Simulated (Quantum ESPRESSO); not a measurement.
# Monolayer H-WS2: surface electronic structure, part 6 of 7

How far below the vacuum do the levels of monolayer H-WS2 lie, and where along the normal do they sit?

What experiments report for this system:
- Spin–orbit splitting, valence band splitting at K: 0.42 eV (k-resolved PEEM (microARPES), EDC fits; transferred single layer on hBN flake, annealed in UHV). “Imaging microscopic electronic contrasts at the interface of single-layer WS2 with oxide and boron nitride substrates”, 2019, arxiv:1903.10400.
- Band energy, valence band maximum at K above the local valence band maximum at Gamma: 0.2 eV (k-resolved PEEM (microARPES), EDC fits; transferred single layer; same offset found on SiO2, TiO2 and hBN; one value quoted for all three substrates (hBN, SiO2, TiO2); bands strongly broadened on the oxides). “Imaging microscopic electronic contrasts at the interface of single-layer WS2 with oxide and boron nitride substrates”, 2019, arxiv:1903.10400.
- Band energy, top valence band at Gamma, binding energy below Fermi level: 1.91 eV (nanoARPES, EDC fit; single-layer region next to bilayer WS2 on bilayer graphene/SiC; 300 K; Additional peak between bilayer WS2 bands, attributed to a single-layer region; positions vary up to 70 meV; relative to Fermi level). “Nanoscale mapping of quasiparticle band alignment”, 2019, pmc:6650412.

Quantum ESPRESSO 7.5; DFT, PBEsol, plane waves, ultrasoft GBRV pseudopotentials, scalar-relativistic (the session's first sound run).

So far: The crystal that the slab is cut from; Relaxing the atoms; Self-consistent run; Planar potential and vacuum level; Projected DOS and spectra; Bands by layer.

## (7) Bands by layer (continued)

Peaks of A(k,E) at the labelled points: for each region the eleven nearest the zero at most, each over 6 % of that point's highest, and the highest may be left out; weight and spread sum the levels within three half widths or 0.3 eV, so near peaks share levels. Peaks of the spectral function, the first 40 of 84 rows:

| point | weight on | E (eV) | A (1/eV) | weight near the peak | rms spread of levels (eV) |
| --- | --- | --- | --- | --- | --- |
| K | total | -6.04 | 6.416 | 1 | 0 |
| K | total | -5.56 | 6.418 | 1 | 0 |
| K | total | -4.68 | 6.424 | 1 | 0 |
| K | total | -3.92 | 6.308 | 1 | 0 |
| K | total | -3.4 | 6.392 | 1 | 0 |
| K | total | -2.5 | 6.387 | 1 | 0 |
| K | total | 0 | 6.343 | 1 | 0 |
| K | total | 2.08 | 6.374 | 1 | 0 |
| K | total | 3.22 | 6.347 | 1 | 0 |
| K | total | 4.2 | 6.397 | 1 | 0 |
| K | top | -6.04 | 1.525 | 0.237 | 0 |
| K | top | -5.56 | 1.894 | 0.296 | 0 |
| K | top | -4.68 | 1.731 | 0.269 | 0 |
| K | top | -3.92 | 1.669 | 0.263 | 0 |
| K | top | -3.4 | 2.455 | 0.386 | 0 |
| K | top | -2.5 | 1.919 | 0.3 | 0 |
| K | top | 0 | 0.731 | 0.115 | 0 |
| K | top | 2.08 | 0.242 | 0.037 | 0 |
| K | top | 3.22 | 1.712 | 0.271 | 0 |
| K | top | 4.2 | 0.914 | 0.142 | 0 |
| K | middle | -6.04 | 0.806 | 0.126 | 0 |
| K | middle | -5.56 | 0.53 | 0.082 | 0 |
| K | middle | -4.68 | 1.143 | 0.178 | 0 |
| K | middle | -3.92 | 1.875 | 0.301 | 0 |
| K | middle | -3.4 | 0.245 | 0.035 | 0 |
| K | middle | -2.5 | 0.801 | 0.125 | 0 |
| K | middle | 0 | 3.844 | 0.607 | 0 |
| K | middle | 2.08 | 3.57 | 0.561 | 0 |
| K | middle | 3.22 | 1.523 | 0.238 | 0 |
| K | middle | 4.2 | 3.421 | 0.536 | 0 |
| Γ | total | -2.8 | 12.73 | 2 | 0 |
| Γ | total | -2.32 | 6.438 | 1 | 0 |
| Γ | total | -1.5 | 12.7 | 2 | 0 |
| Γ | total | -0.26 | 6.36 | 1 | 0 |
| Γ | total | 3.06 | 14.11 | 4 | 0.073 |
| Γ | total | 3.2 | 14.09 | 4 | 0.073 |
| Γ | total | 4.94 | 6.545 | 1 | 0 |
| Γ | total | 5.32 | 6.761 | 2 | 0.12 |
| Γ | top | -2.8 | 1.467 | 0.228 | 0 |
| Γ | top | -2.32 | 1.954 | 0.309 | 0 |

States with weight above 0.08 nearest the zero at K of the zone, within the window kept, -6.5 to 5.4 eV (levels that the program groups as degenerate share a row):

| E (eV) | weight, total | weight, top | weight, middle |
| --- | --- | --- | --- |
| -6.03 | 1.00 | 0.24 | 0.13 |
| -5.56 | 1.00 | 0.30 | 0.08 |
| -4.68 | 1.00 | 0.27 | 0.18 |
| -3.92 | 1.00 | 0.26 | 0.30 |
| -3.39 | 1.00 | 0.39 | 0.04 |
| -2.49 | 1.00 | 0.30 | 0.12 |
| 0.00 | 1.00 | 0.12 | 0.61 |
| 2.08 | 1.00 | 0.04 | 0.56 |
| 3.22 | 1.00 | 0.27 | 0.24 |
| 4.20 | 1.00 | 0.14 | 0.54 |

States with weight above 0.08 nearest the zero at Γ of the zone, within the window kept, -6.5 to 5.4 eV (levels that the program groups as degenerate share a row):

| E (eV) | weight, total | weight, top | weight, middle |
| --- | --- | --- | --- |
| -2.80 | 2.00 | 0.23 | 0.98 |
| -2.31 | 1.00 | 0.31 | 0.06 |
| -1.49 | 2.00 | 0.39 | 0.39 |
| -0.26 | 1.00 | 0.21 | 0.24 |
| 3.06 | 2.00 | 0.50 | 0.38 |
| 3.21 | 2.00 | 0.62 | 0.56 |
| 4.94 | 1.00 | 0.21 | 0.03 |
| 5.33 | 1.00 | 0.32 | 0.01 |

States with weight above 0.08 nearest the zero at M of the zone, within the window kept, -6.5 to 5.4 eV (levels that the program groups as degenerate share a row):

| E (eV) | weight, total | weight, top | weight, middle |
| --- | --- | --- | --- |
| -4.58 | 1.00 | 0.23 | 0.33 |
| -3.42 | 1.00 | 0.21 | 0.17 |
| -2.27 | 1.00 | 0.32 | 0.10 |
| -1.10 | 1.00 | 0.33 | 0.08 |
| -0.99 | 1.00 | 0.17 | 0.36 |
| 3.15 | 1.00 | 0.03 | 0.79 |
| 3.49 | 1.00 | 0.14 | 0.43 |
| 4.07 | 1.00 | 0.21 | 0.19 |
| 4.89 | 1.00 | 0.27 | 0.25 |
| 5.25 | 1.00 | 0.19 | 0.42 |

## (8) With spin–orbit coupling: self-consistent run

This step: DFT, PBEsol, plane waves, norm-conserving PseudoDojo pseudopotentials, with spin-orbit coupling (Quantum ESPRESSO 7.5).

Spin–orbit coupling splits and shifts levels of heavy atoms, so the bands are solved again with spinors.

scf.in reads:

```
&control
  calculation = 'scf'
  prefix = 'pes'
  outdir = './tmp'
  pseudo_dir = './pp'
  tprnfor = .true.
/
&system
  ibrav = 0
  nat = 3
  ntyp = 2
  ecutwfc = 74.0
  ecutrho = 296.0
  occupations = 'smearing'
  nbnd = 42
  smearing = 'fd'
  degauss = 0.00147
  noncolin = .true.
  lspinorb = .true.
/
&electrons
  conv_thr = 1.8e-08
  mixing_beta = 0.3
  electron_maxstep = 120
  mixing_mode = 'local-TF'
/
ATOMIC_SPECIES
S 32.0600 S.upf
W 183.8400 W.upf
CELL_PARAMETERS angstrom
 3.115323030 -0.000000000 0.000000000
 -1.557661520 2.697948890 0.000000000
 0.000000000 0.000000000 18.127251890
ATOMIC_POSITIONS crystal
S 0.666666670 0.333333330 0.587055030
W 0.333333330 0.666666670 0.500067130
S 0.666666670 0.333333330 0.413079490
K_POINTS automatic
12 12 1 0 0 0
```

The run is started by

```bash
OMP_NUM_THREADS=1 mpirun -n 4 pw.x -nk 4 -in scf.in > scf.out
```

The log of the run:

```text
[banner, memory and clock lines left out]
Program PWSCF v.7.5 starts

          URL

     Message from routine setup:
     using ibrav=0 with symmetry is DISCOURAGED, use correct ibrav instead

     G-vector sticks info

     bravais-lattice index     =            0
     lattice parameter (alat)  =       5.8871  a.u.
     unit-cell volume          =    1028.1711 (a.u.)^3
     number of atoms/cell      =            3
     number of atomic types    =            2
     number of electrons       =        26.00
     number of Kohn-Sham states=           42
     kinetic-energy cutoff     =      74.0000  Ry
     charge density cutoff     =     296.0000  Ry
     scf convergence threshold =      1.8E-08
     mixing beta               =       0.3000
     number of iterations used =            8  local-TF  mixing
     Exchange-correlation= PBESOL
                           (   1   4  10   8   0   0   0)
     Non magnetic calculation with spin-orbit

     celldm(1)=   5.887107  celldm(2)=   0.000000  celldm(3)=   0.000000
     celldm(4)=   0.000000  celldm(5)=   0.000000  celldm(6)=   0.000000

     crystal axes: (cart. coord. in units of alat)
               a(1) = (   1.000000  -0.000000   0.000000 )
               a(2) = (  -0.500000   0.866025   0.000000 )
               a(3) = (   0.000000   0.000000   5.818739 )

     reciprocal axes: (cart. coord. in units 2 pi/alat)
               b(1) = (  1.000000  0.577350 -0.000000 )
               b(2) = (  0.000000  1.154701 -0.000000 )
               b(3) = ( -0.000000 -0.000000  0.171859 )

     PseudoPot. # 1 for S  read from file:
     ./pp/S.upf
     Pseudo is Norm-conserving + core correction, Zval =  6.0
     Generated using ONCVPSP code by D. R. Hamann
     Using radial grid of 1146 points, 10 beta functions with:
                l(1) =   0
                l(2) =   0
                l(3) =   1
                l(4) =   1
                l(5) =   1
                l(6) =   1
                l(7) =   2
                l(8) =   2
                l(9) =   2
               l(10) =   2

     PseudoPot. # 2 for W  read from file:
     ./pp/W.upf
     Pseudo is Norm-conserving + core correction, Zval = 14.0
     Generated using ONCVPSP code by D. R. Hamann
     Using radial grid of 1396 points, 14 beta functions with:
                l(1) =   0
                l(2) =   0
                l(3) =   1
                l(4) =   1
                l(5) =   1
                l(6) =   1
                l(7) =   2
                l(8) =   2
                l(9) =   2
               l(10) =   2
               l(11) =   3
               l(12) =   3
               l(13) =   3
               l(14) =   3

     atomic species   valence    mass     pseudopotential
     S                 6.00    32.06000     S ( 1.00)
     W                14.00   183.84000     W ( 1.00)

      6 Sym. Ops. (no inversion) found

   Cartesian axes

     site n.     atom                  positions (alat units)
         1        S      tau(   1) = (   0.5000000   0.2886751   3.4159201  )
         2        W      tau(   2) = (  -0.0000000   0.5773503   2.9097602  )
         3        S      tau(   3) = (   0.5000000   0.2886751   2.4036018  )

     number of k points=    19  Fermi-Dirac smearing, width (Ry)=  0.0015
                       cart. coord. in units 2pi/alat
        k(    1) = (   0.0000000   0.0000000   0.0000000), wk =   0.0069444
        k(    2) = (   0.0000000   0.0962250   0.0000000), wk =   0.0416667
        k(    3) = (   0.0000000   0.1924501   0.0000000), wk =   0.0416667
        k(    4) = (   0.0000000   0.2886751   0.0000000), wk =   0.0416667
        k(    5) = (   0.0000000   0.3849002   0.0000000), wk =   0.0416667
        k(    6) = (   0.0000000   0.4811252   0.0000000), wk =   0.0416667
        k(    7) = (   0.0000000  -0.5773503   0.0000000), wk =   0.0208333
        k(    8) = (   0.0833333   0.1443376   0.0000000), wk =   0.0416667
        k(    9) = (   0.0833333   0.2405626   0.0000000), wk =   0.0833333
        k(   10) = (   0.0833333   0.3367877   0.0000000), wk =   0.0833333
        k(   11) = (   0.0833333   0.4330127   0.0000000), wk =   0.0833333
        k(   12) = (   0.0833333   0.5292377   0.0000000), wk =   0.0833333
        k(   13) = (   0.1666667   0.2886751   0.0000000), wk =   0.0416667
        k(   14) = (   0.1666667   0.3849002   0.0000000), wk =   0.0833333
        k(   15) = (   0.1666667   0.4811252   0.0000000), wk =   0.0833333
        k(   16) = (   0.1666667   0.5773503   0.0000000), wk =   0.0416667
        k(   17) = (   0.2500000   0.4330127   0.0000000), wk =   0.0416667
        k(   18) = (   0.2500000   0.5292377   0.0000000), wk =   0.0833333
        k(   19) = (   0.3333333   0.5773503   0.0000000), wk =   0.0138889

     Dense  grid:    88297 G-vectors     FFT dimensions: (  36,  36, 192)

     Initial potential from superposition of free atoms

     starting charge      25.9995, renormalised to      26.0000

     negative rho (up, down):  2.106E-05 0.000E+00
     Starting wfcs are   36 randomized atomic wfcs +    6 random wfcs

     per-process dynamical memory:   200.6 Mb

     Self-consistent Calculation

     iteration #  1     ecut=    74.00 Ry     beta= 0.30
     Davidson diagonalization with overlap
     ethr =  1.00E-02,  avg # of iterations =  7.7

     Threshold (ethr) on eigenvalues was too large:
     Diagonalizing with lowered threshold

     Davidson diagonalization with overlap
     ethr =  2.93E-04,  avg # of iterations =  6.9

     total energy              =    -196.23464841 Ry
     estimated scf accuracy    <       0.08956231 Ry

     iteration #  2     ecut=    74.00 Ry     beta= 0.30
     Davidson diagonalization with overlap
     ethr =  3.44E-04,  avg # of iterations =  1.1

     total energy              =    -196.21176761 Ry
     estimated scf accuracy    <       0.05745840 Ry

     iteration #  3     ecut=    74.00 Ry     beta= 0.30
     Davidson diagonalization with overlap
     ethr =  2.21E-04,  avg # of iterations =  3.3

     total energy              =    -196.21799474 Ry
     estimated scf accuracy    <       0.01116623 Ry

     iteration #  4     ecut=    74.00 Ry     beta= 0.30
     Davidson diagonalization with overlap
     ethr =  4.29E-05,  avg # of iterations =  5.7

     total energy              =    -196.21754897 Ry
     estimated scf accuracy    <       0.00431136 Ry

     iteration #  5     ecut=    74.00 Ry     beta= 0.30
     Davidson diagonalization with overlap
     ethr =  1.66E-05,  avg # of iterations =  5.6

     total energy              =    -196.21752089 Ry
     estimated scf accuracy    <       0.00122737 Ry

     iteration #  6     ecut=    74.00 Ry     beta= 0.30
     Davidson diagonalization with overlap
     ethr =  4.72E-06,  avg # of iterations =  8.3

     total energy              =    -196.21748737 Ry
     estimated scf accuracy    <       0.00117849 Ry

     iteration #  7     ecut=    74.00 Ry     beta= 0.30
     Davidson diagonalization with overlap
     ethr =  4.53E-06,  avg # of iterations =  2.2

     negative rho (up, down):  5.809E-04 0.000E+00

     total energy              =    -196.21749913 Ry
     estimated scf accuracy    <       0.00039763 Ry

     iteration #  8     ecut=    74.00 Ry     beta= 0.30
     Davidson diagonalization with overlap
     ethr =  1.53E-06,  avg # of iterations =  7.0

     negative rho (up, down):  1.163E-03 0.000E+00

     total energy              =    -196.21755997 Ry
     estimated scf accuracy    <       0.00007830 Ry

     iteration #  9     ecut=    74.00 Ry     beta= 0.30
     Davidson diagonalization with overlap
     ethr =  3.01E-07,  avg # of iterations =  2.7

     negative rho (up, down):  7.542E-04 0.000E+00

     total energy              =    -196.21761779 Ry
     estimated scf accuracy    <       0.00005780 Ry

     iteration # 10     ecut=    74.00 Ry     beta= 0.30
     Davidson diagonalization with overlap
     ethr =  2.22E-07,  avg # of iterations =  6.7

     negative rho (up, down):  3.964E-04 0.000E+00

     total energy              =    -196.21762072 Ry
     estimated scf accuracy    <       0.00000167 Ry

     iteration # 11     ecut=    74.00 Ry     beta= 0.30
     Davidson diagonalization with overlap
     ethr =  6.42E-09,  avg # of iterations =  5.0

     negative rho (up, down):  1.623E-05 0.000E+00

     total energy              =    -196.21762100 Ry
     estimated scf accuracy    <       0.00000192 Ry

     iteration # 12     ecut=    74.00 Ry     beta= 0.30
     Davidson diagonalization with overlap
     ethr =  6.42E-09,  avg # of iterations =  7.7

     negative rho (up, down):  1.459E-05 0.000E+00

     total energy              =    -196.21762159 Ry
     estimated scf accuracy    <       0.00000003 Ry

     iteration # 13     ecut=    74.00 Ry     beta= 0.30
     Davidson diagonalization with overlap
     ethr =  9.87E-11,  avg # of iterations =  3.8

     negative rho (up, down):  4.357E-08 0.000E+00

     total energy              =    -196.21762164 Ry
     estimated scf accuracy    <       0.00000003 Ry

     iteration # 14     ecut=    74.00 Ry     beta= 0.30
     Davidson diagonalization with overlap
     ethr =  9.87E-11,  avg # of iterations =  4.3

     End of self-consistent calculation

          k = 0.0000 0.0000 0.0000 ( 10917 PWs)   bands (ev):

   -73.5335 -73.5335 -44.9382 -44.9382 -35.2299 -35.2299 -35.0158 -35.0158
   -14.8631 -14.8631 -13.1716 -13.1716  -6.4841  -6.4841  -2.8160  -2.8160
    -2.5400  -2.5400  -2.1704  -2.1704  -1.4778  -1.4778  -1.2462  -1.2462
    -0.0873  -0.0873   3.1162   3.1162   3.1595   3.1595   3.4198   3.4198
     3.4340   3.4340   5.2832   5.2832   5.6211   5.6212   5.8573   5.8573
     6.6266   6.6266

          k = 0.0000 0.0962 0.0000 ( 10970 PWs)   bands (ev):

   -73.5320 -73.5320 -44.9436 -44.9436 -35.2331 -35.2331 -35.0386 -35.0386
   -14.7378 -14.7378 -13.1240 -13.1240  -6.3354  -6.3354  -3.0311  -3.0311
    -2.5697  -2.5697  -2.4693  -2.4693  -1.5754  -1.5754  -1.2189  -1.2189
    -0.1293  -0.1293   2.9198   2.9199   3.1153   3.1153   3.2546   3.2546
     3.5032   3.5032   5.5204   5.5204   5.7649   5.7649   6.2894   6.2894
     6.8472   6.8472

          k = 0.0000 0.1925 0.0000 ( 11006 PWs)   bands (ev):

   -73.5277 -73.5277 -44.9585 -44.9585 -35.2470 -35.2470 -35.0950 -35.0950
   -14.3807 -14.3807 -12.9886 -12.9886  -5.9370  -5.9370  -3.7318  -3.7318
    -3.1761  -3.1761  -2.2200  -2.2200  -1.9953  -1.9953  -1.2900  -1.2900
    -0.3531  -0.3531   2.4537   2.4537   2.9983   2.9983   3.1312   3.1312
     3.9769   3.9769   5.9752   5.9752   6.1802   6.1802   6.9706   6.9706
     7.7601   7.7601

          k = 0.0000 0.2887 0.0000 ( 11030 PWs)   bands (ev):

   -73.5219 -73.5219 -44.9789 -44.9789 -35.2873 -35.2873 -35.1483 -35.1483
[...]
8.2054   8.2054

          k = 0.0000 0.3849 0.0000 ( 11064 PWs)   bands (ev):

[...]
8.4206   8.4207

          k = 0.0000 0.4811 0.0000 ( 11086 PWs)   bands (ev):

[...]
9.0140   9.0141

          k = 0.0000-0.5774 0.0000 ( 11090 PWs)   bands (ev):

[...]
9.3685   9.3687

          k = 0.0833 0.1443 0.0000 ( 10990 PWs)   bands (ev):

[...]
7.4774   7.4775

          k = 0.0833 0.2406 0.0000 ( 11019 PWs)   bands (ev):

[...]
8.3691   8.3788

          k = 0.0833 0.3368 0.0000 ( 11064 PWs)   bands (ev):

[...]
8.2873   8.3151

          k = 0.0833 0.4330 0.0000 ( 11059 PWs)   bands (ev):

[...]
8.8623   8.8799

          k = 0.0833 0.5292 0.0000 ( 11068 PWs)   bands (ev):

[...]
9.3346   9.3682

          k = 0.1667 0.2887 0.0000 ( 11046 PWs)   bands (ev):

[...]
8.3349   8.4049

          k = 0.1667 0.3849 0.0000 ( 11076 PWs)   bands (ev):

[...]
8.8528   8.8634

          k = 0.1667 0.4811 0.0000 ( 11078 PWs)   bands (ev):

[...]
9.3256   9.5626

          k = 0.1667 0.5774 0.0000 ( 11062 PWs)   bands (ev):

[...]
9.4846   9.4962

          k = 0.2500 0.4330 0.0000 ( 11066 PWs)   bands (ev):

[...]
9.1235   9.2335

          k = 0.2500 0.5292 0.0000 ( 11062 PWs)   bands (ev):

[...]
-4.3039  -4.2255  -3.6646  -3.5360  -3.3439  -3.2957  -2.2099  -2.1753
    -0.2944   0.0532   2.4642   2.5700   3.4975   3.5082   3.9752   4.3566
     5.6665   5.8970   6.4869   6.5480   7.7347   8.1370   9.2727   9.3012
     9.9226  10.0281

          k = 0.3333 0.5774 0.0000 ( 11058 PWs)   bands (ev):

   -73.5073 -73.5073 -45.0354 -45.0241 -35.4224 -35.3640 -35.2825 -35.2629
   -12.2464 -12.1293 -12.1135 -12.0091  -5.9233  -5.8729  -5.4338  -5.3955
    -4.7554  -4.3993  -3.8842  -3.7478  -3.2434  -3.2013  -2.3975  -2.3291
    -0.0606   0.3430   2.1648   2.2121   3.3513   3.3930   4.1762   4.6056
     5.9401   6.2198   6.7381   6.7426   7.1186   7.5778   9.4048   9.4541
    10.6710  10.8024

     the Fermi energy is     1.0724 ev

!    total energy              =    -196.21762167 Ry
     estimated scf accuracy    <          8.5E-10 Ry
     smearing contrib. (-TS)   =       0.00000000 Ry
     internal energy E=F+TS    =    -196.21762167 Ry

     The total energy is F=E-TS. E is the sum of the following terms:
     one-electron contribution =    -994.25949561 Ry
     hartree contribution      =     497.26876152 Ry
     xc contribution           =     -45.76321676 Ry
     ewald contribution        =     346.53632919 Ry

     convergence has been achieved in  14 iterations

     Forces acting on atoms (cartesian axes, Ry/au):

     atom    1 type  1   force =     0.00000000    0.00000000    0.00167556
     atom    2 type  2   force =     0.00000000    0.00000000    0.00000323
     atom    3 type  1   force =     0.00000000    0.00000000   -0.00167879

     Total force =     0.002372     Total SCF correction =     0.000068

     XML data file, charge density, pseudopotentials, collected wavefunctions

                                        0.00s GPU  (     445 calls)
```

Wall time 2.3 min (4 MPI ranks of Arm Neoverse V2, shared host).

This step gave:

```
free energy       : -2669.6767 eV
Fermi energy      : 1.072 eV
gap on the k-mesh : 1.629 eV
```

## (9) With spin–orbit coupling: planar potential

pp.x writes the bare plus Hartree potential and average.x takes its planar mean, whose flat part in the vacuum is the vacuum level.

pp.in reads:

```
&inputpp
  prefix = 'pes'
  outdir = './tmp'
  filplot = 'v.dat'
  plot_num = 11
/
```

average.in reads:

```
1
v.dat
1.0
400
3
3.779
```

The run is started by

```bash
OMP_NUM_THREADS=1 pp.x -in pp.in > pp.out
OMP_NUM_THREADS=1 average.x < average.in > average.out
```

The log of the run:

```text
[banner, memory and clock lines left out]
Program POST-PROC v.7.5 starts

          URL

     ./tmp/pes.save/

     IMPORTANT: XC functional enforced from input :
     Exchange-correlation= PBESOL
                           (   1   4  10   8   0   0   0)
     Any further DFT definition will be discarded
     Please, verify this is what you really want

     G-vector sticks info

     Calling punch_plot, plot_num =  11
     Writing data to file  v.dat
     Message from routine chdens:
     namelist plot not found or invalid, exiting
```

Wall time 1.6 s (1 MPI rank).

Numbers from this step:

| Quantity | Value |
| --- | --- |
| ionisation potential, upper face | 5.481 eV |
| upper vacuum level less the lowest empty level (Kohn–Sham affinity) | 3.853 eV |
| ionisation potential, lower face | 5.481 eV |

From the valence-band maximum. Table of planar mean, electrostatic potential by z:

| z (Å) | planar mean, electrostatic potential (eV) |
| --- | --- |
| 0 | 5.48 |
| 1 | 5.48 |
| 2 | 5.48 |
| 3 | 5.48 |
| 4 | 5.48 |
| 5 | 5.46 |
| 6 | 5.01 |
| 7 | -5.01 |
| 8 | -7.87 |
| 9 | -37.7 |
| 10 | -6.75 |
| 11 | -8.58 |
| 12 | 4.77 |
| 13 | 5.45 |
| 14 | 5.48 |
| 15 | 5.48 |
| 16 | 5.48 |
| 17 | 5.48 |
| 18 | 5.48 |

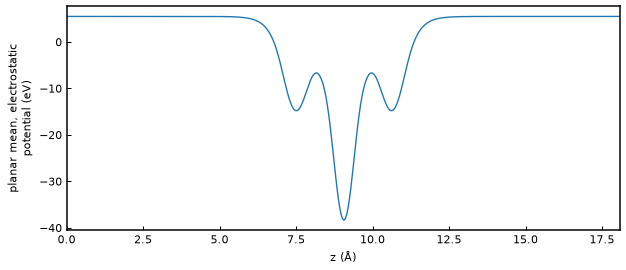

Planar mean, electrostatic potential against z.

(Continued in part 7 of 7.)

[Logs are printed without paths, hosts, clocks, repeated set-up lines and the standing remarks that a program may print on its own settings, such as how far it seeks lower states.]

[Hosts, paths, dates, database ids (printed as entryN), source tags and the programs' standing remarks are cut or masked in the printed files.]

[Maps of the electrostatic potential energy from the unnamed code leave out the sawtooth potential of an applied field or a dipole correction, so their vacuum need not be flat; work functions include it.]
